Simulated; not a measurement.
## Field-gradient calculation, with input and output: CrGa₂₆P₂₇ (part 1 of 4)

System: CrGa₂₆P₂₇ (defect cell, 54 atoms in the cell).
Method: DFT, PBE, plane-wave PAW, default files, scalar-relativistic, spin-polarised.

The structure derives from an entry of the Crystallography Open Database. It belongs to a series of runs on one base structure; here: Cr on a Ga site, charge +0, host positions.

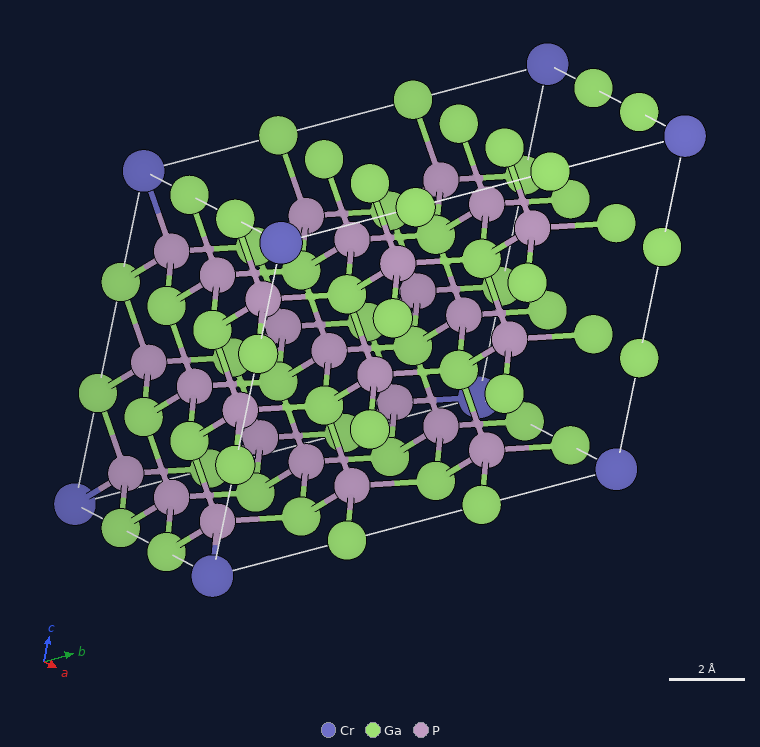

*The structure as given in the input (ball-and-stick view of the cell of the calculation, seen slightly off an axis). An atom can appear more than once, as a periodic image.*

Near neighbours in the periodic cell (some may lie outside the picture): Cr has 4 P at 2.36 Å; Ga has 4 P at 2.36 Å; P has 1 Cr at 2.36 Å and 3 Ga at 2.36 Å; P has 4 Ga at 2.36 Å.

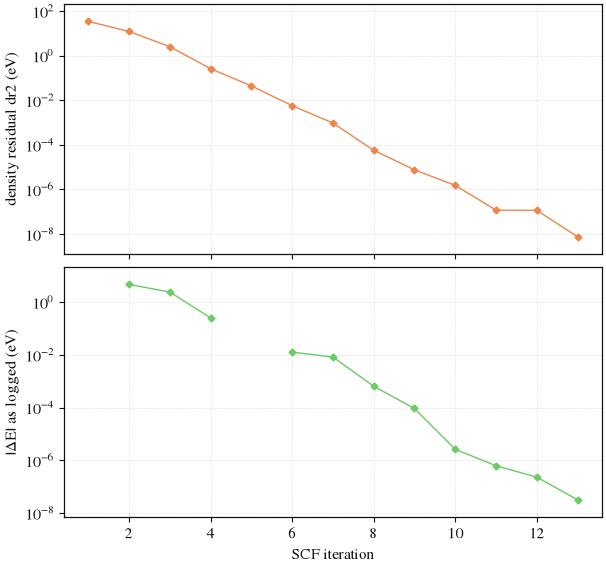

*Convergence of the self-consistent field: density residual dr2 and size of the energy change against the SCF iteration.*

The residual falls at every step.

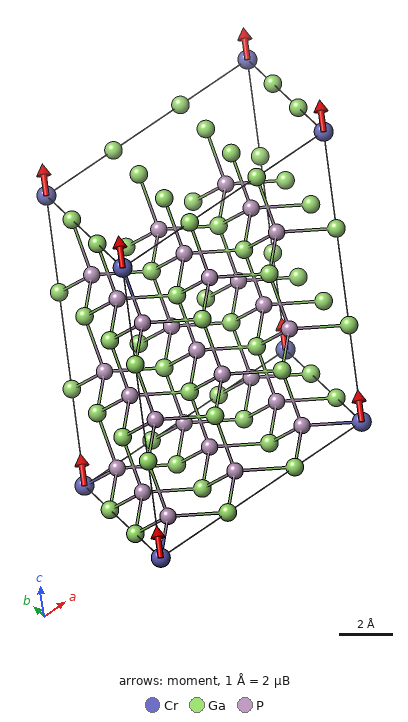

*Magnetic moments of the sites as red arrows (ball-and-stick view of the cell of the calculation, seen slightly off an axis); small moments hardly show. The run is collinear, so the axis drawn is arbitrary.*

Site moments: Cr1 (2.61 μB); P28, P30, P34, P46 (−0.05 μB). They are counted near the atoms and needn't add up to the moment of the cell. Atoms are counted from 1 in the order of the input.

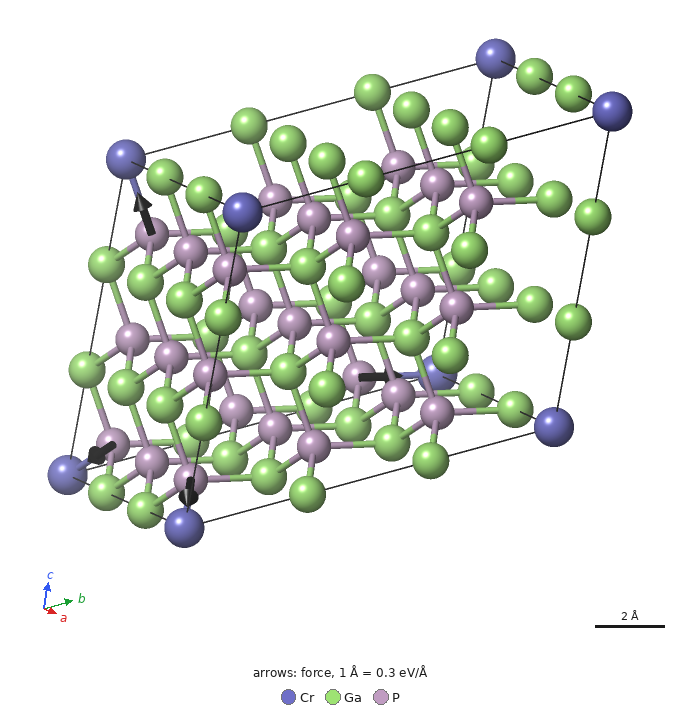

*Forces on the atoms as black arrows (ball-and-stick view of the cell of the calculation, seen slightly off an axis); the smallest are left out.*

The largest act on P28, P30, P34, P46 (0.40 eV/Å). Atoms are counted from 1 in the order of the input and aren't labelled in the picture. The geometry is not a stationary point of this energy.

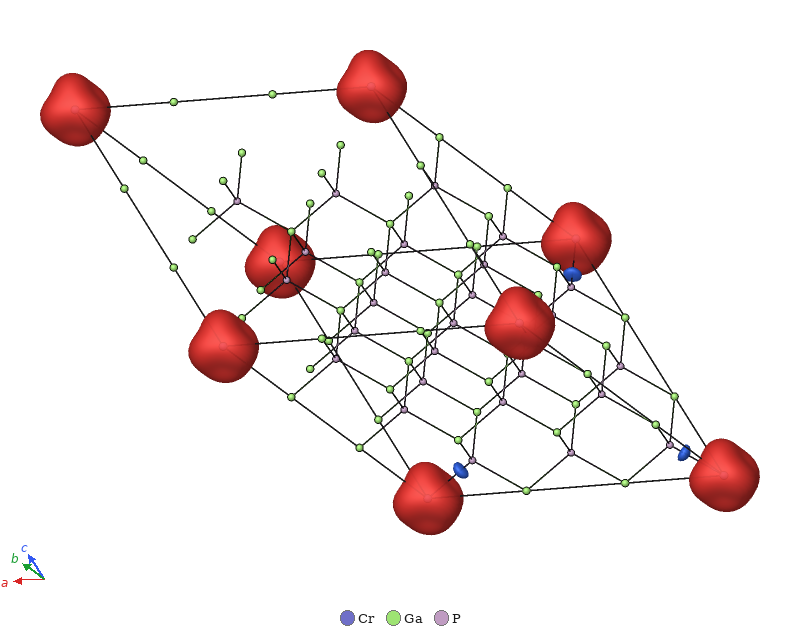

*Isosurfaces of the spin density at +0.04 (red) and −0.04 e/Å³ (blue), seen at an oblique angle. Sticks mark near contacts. The outline is the calculation cell.*

The largest spin moments sit on Cr: +2.6 μB in one cell of 54 atoms: a single local moment. The cell of the calculation (54 atoms) carries 3.0 μB net. In a PAW calculation such maps are meaningful between the atoms, not at the nuclei.

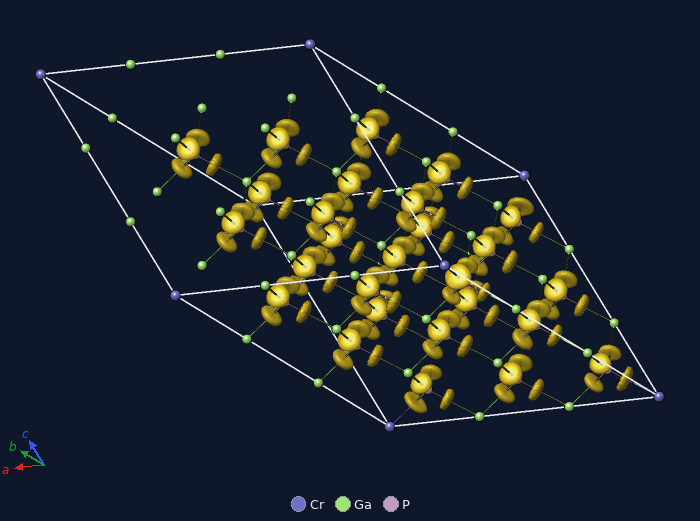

*Isosurface of the electron localisation function at 0.85 (yellow), seen at an oblique angle. Core shells and regions of very low density are left out. Sticks mark near contacts. The outline is the calculation cell.*

The ELF exceeds this value in four lobes of the valence shell of P pointing towards Cr and 104 lobes of the valence shell of P pointing towards Ga, counted in one cell of 54 atoms.  Values along some short contacts: Ga–P (2.36 Å): the ELF is about 0.75 at the midpoint. Cr–P (2.36 Å): the ELF is about 0.65 at the midpoint.

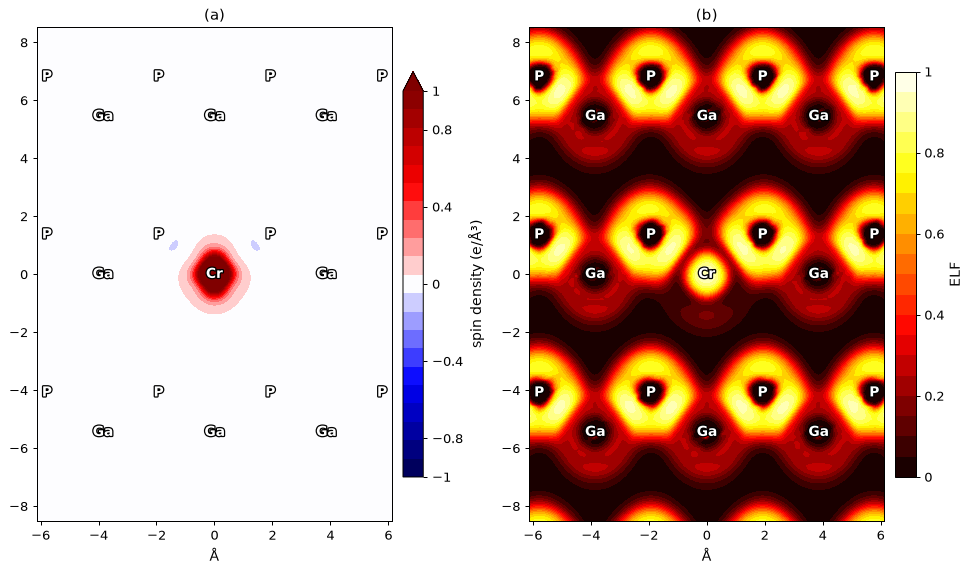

*(a) magnetisation density (up minus down); (b) electron localisation function on the (011̄) plane of the calculation cell.*

Ga–P (2.36 Å): the ELF is about 0.75 at the midpoint. Cr–P (2.36 Å): the ELF is about 0.65 at the midpoint. The strong features right at Cr and Ga lie inside the PAW spheres (semicore, d or f shells) and say nothing about bonding. The largest spin moments sit on Cr: +2.6 μB in one cell of 54 atoms: a single local moment. The cell of the calculation (54 atoms) carries 3.0 μB net.

The input and output of the run follow.

### Input
```yaml
crystal:
  lattice:
    - [0.0, 8.17575, 8.17575]
    - [8.17575, 0.0, 8.17575]
    - [8.17575, 8.17575, 0.0]
  atoms:
    - { symbol: Cr, position: [0.0, 0.0, 0.0], spin: 3.0 }
    - { symbol: Ga, position: [0.0, 0.0, 0.3333333333] }
    - { symbol: Ga, position: [0.0, 0.0, 0.6666666667] }
    - { symbol: Ga, position: [0.0, 0.3333333333, 0.0] }
    - { symbol: Ga, position: [0.0, 0.3333333333, 0.3333333333] }
    - { symbol: Ga, position: [0.0, 0.3333333333, 0.6666666667] }
    - { symbol: Ga, position: [0.0, 0.6666666667, 0.0] }
    - { symbol: Ga, position: [0.0, 0.6666666667, 0.3333333333] }
    - { symbol: Ga, position: [0.0, 0.6666666667, 0.6666666667] }
    - { symbol: Ga, position: [0.3333333333, 0.0, 0.0] }
    - { symbol: Ga, position: [0.3333333333, 0.0, 0.3333333333] }
    - { symbol: Ga, position: [0.3333333333, 0.0, 0.6666666667] }
    - { symbol: Ga, position: [0.3333333333, 0.3333333333, 0.0] }
    - { symbol: Ga, position: [0.3333333333, 0.3333333333, 0.3333333333] }
    - { symbol: Ga, position: [0.3333333333, 0.3333333333, 0.6666666667] }
    - { symbol: Ga, position: [0.3333333333, 0.6666666667, 0.0] }
    - { symbol: Ga, position: [0.3333333333, 0.6666666667, 0.3333333333] }
    - { symbol: Ga, position: [0.3333333333, 0.6666666667, 0.6666666667] }
    - { symbol: Ga, position: [0.6666666667, 0.0, 0.0] }
    - { symbol: Ga, position: [0.6666666667, 0.0, 0.3333333333] }
    - { symbol: Ga, position: [0.6666666667, 0.0, 0.6666666667] }
    - { symbol: Ga, position: [0.6666666667, 0.3333333333, 0.0] }
    - { symbol: Ga, position: [0.6666666667, 0.3333333333, 0.3333333333] }
    - { symbol: Ga, position: [0.6666666667, 0.3333333333, 0.6666666667] }
    - { symbol: Ga, position: [0.6666666667, 0.6666666667, 0.0] }
    - { symbol: Ga, position: [0.6666666667, 0.6666666667, 0.3333333333] }
    - { symbol: Ga, position: [0.6666666667, 0.6666666667, 0.6666666667] }
    - { symbol: P, position: [0.0833333333, 0.0833333333, 0.0833333333] }
    - { symbol: P, position: [0.0833333333, 0.0833333333, 0.4166666667] }
    - { symbol: P, position: [0.0833333333, 0.0833333333, 0.75] }
    - { symbol: P, position: [0.0833333333, 0.4166666667, 0.0833333333] }
    - { symbol: P, position: [0.0833333333, 0.4166666667, 0.4166666667] }
    - { symbol: P, position: [0.0833333333, 0.4166666667, 0.75] }
    - { symbol: P, position: [0.0833333333, 0.75, 0.0833333333] }
    - { symbol: P, position: [0.0833333333, 0.75, 0.4166666667] }
    - { symbol: P, position: [0.0833333333, 0.75, 0.75] }
    - { symbol: P, position: [0.4166666667, 0.0833333333, 0.0833333333] }
    - { symbol: P, position: [0.4166666667, 0.0833333333, 0.4166666667] }
    - { symbol: P, position: [0.4166666667, 0.0833333333, 0.75] }
    - { symbol: P, position: [0.4166666667, 0.4166666667, 0.0833333333] }
    - { symbol: P, position: [0.4166666667, 0.4166666667, 0.4166666667] }
    - { symbol: P, position: [0.4166666667, 0.4166666667, 0.75] }
    - { symbol: P, position: [0.4166666667, 0.75, 0.0833333333] }
    - { symbol: P, position: [0.4166666667, 0.75, 0.4166666667] }
    - { symbol: P, position: [0.4166666667, 0.75, 0.75] }
    - { symbol: P, position: [0.75, 0.0833333333, 0.0833333333] }
    - { symbol: P, position: [0.75, 0.0833333333, 0.4166666667] }
    - { symbol: P, position: [0.75, 0.0833333333, 0.75] }
    - { symbol: P, position: [0.75, 0.4166666667, 0.0833333333] }
    - { symbol: P, position: [0.75, 0.4166666667, 0.4166666667] }
    - { symbol: P, position: [0.75, 0.4166666667, 0.75] }
    - { symbol: P, position: [0.75, 0.75, 0.0833333333] }
    - { symbol: P, position: [0.75, 0.75, 0.4166666667] }
    - { symbol: P, position: [0.75, 0.75, 0.75] }
magnetization:
  spin_polarized: true
kpoints:
  mp_grid: { grid: [2, 2, 2] }
scf:
  occupations: { method: fermi_dirac, width: 0.01 }
hamiltonian:
  xc: pbe
  pseudopotentials: { kind: paw }
output:
  forces: true
  stress: true
  populations: true
  efg:
    quadrupole_moments_barn: { Cr: -0.15, Ga: 0.107 }
    contact_densities: true
  write_density: true
  write_potential: true
  elf: true
  volumetric_format: npy
```

Run as:
```bash
dft run input.yaml --threads 4 --pin off --max-ram 10240MiB --backend cpu --events-out ev --progress --plain --runs-dir out
```

### Log
```
Engine: dft, aarch64-unknown-linux-gnu
Pseudopotentials: kind: paw
Pseudopotential: Cr, paw, valence charge 14, recommended cutoff 420 eV (normal), Cr.paw
Pseudopotential: Ga, paw, valence charge 13, recommended cutoff 420 eV (normal), Ga.paw
Pseudopotential: P, paw, valence charge 5, recommended cutoff 420 eV (normal), P.paw
Functional definition: PBE
  parameter kappa = 0.804
  parameter beta = 0.06672455060314922
  exchange = pbe_x(kappa = kappa, mu = beta*pi^2/3)
  correlation = pbe_c(beta = beta)
Crystal: 54 atoms, lattice volume = 1092.981 Å³
Basis set: ecut = 420 eV, 21331 PW (Γ), exchange–correlation on 160×160×160 points (8 copies of the dense FFT grid, shifted against one another)
Bands: 299, of which v1, the nominal top of the filled ones, is band 244 counted from 1 (243 counted from 0)
Symmetry: 24 space group operations
Space group: F-43m (ITA 216), of the structure as read, at distance tolerance 1.0e-4 Å
Magnetic group: BNS 216.74 (UNI 1576), of the structure as read, at distance tolerance 1.0e-4 Å
k-points: 3 of 8
Non-local potential: Cr, projectors of the file, l = 0: 3, l = 1: 2, l = 2: 3, l = 3: 1
Non-local potential: Ga, projectors of the file, l = 0: 2, l = 1: 2, l = 2: 3, l = 3: 1
Non-local potential: P, projectors of the file, l = 0: 2, l = 1: 2, l = 2: 2
PAW form: soft (Blöchl's): semilocal exchange-correlation on the pseudo side does not see the compensation charge
PAW one-centre angular grid: Cr, 590 points (default); XC on 64 Gauss nodes
PAW one-centre angular grid: Ga, 590 points (default); XC on 64 Gauss nodes
PAW one-centre angular grid: P, 110 points (default); XC on 64 Gauss nodes
Initial density: superposition of atomic densities (chi_scale 0.1, normalization cell)
Starting moments: Σ|m| = 3 μB on 1 of 54 sites
Initial wavefunctions: pseudopotential atomic-orbital guess
Functional: x = pbe(κ = 0.804, μ = 0.2195149727645171), c = pbe(β = 0.06672455060314922)
```

Cost: a run of the calculation behind this (54 atoms in its input) took 97 s on 4 threads of Arm Neoverse V2, with a peak memory of 6 GiB. The machine was shared with other jobs. The program was a development build.
